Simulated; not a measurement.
# Which axis? Three views of MgZn₂

MgZn₂, hexagonal, space group P6₃/mmc (No. 194), with a = 5.134 Å and c = 8.340 Å. This is the relaxed structure, by PBEsol.

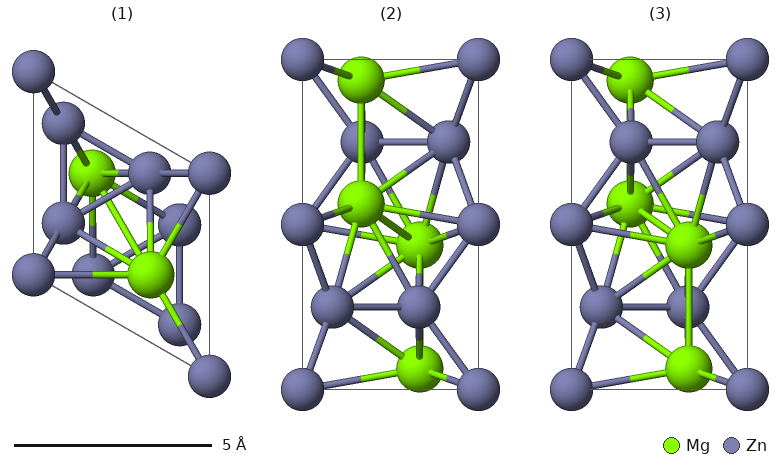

**Which panel looks down c?** Panel (1). Down c the outline of a hexagonal cell is a rhombus with angles of 60° and 120°, 5.13 Å on a side. The other two show rectangles of 4.45 by 8.34 Å, since a and b make an angle of 120° and so one of them is seen foreshortened.

Atoms that lie behind one another merge in such a view: the 22 balls drawn show at 14 places down a, 14 places down b and 12 places down c.

Measured cost: 91 s on 1 thread of Arm Neoverse V2, shared host (cell relaxation, PBEsol, MgZn2, 12 atoms, k-mesh 9×9×5, cutoff 420 eV).
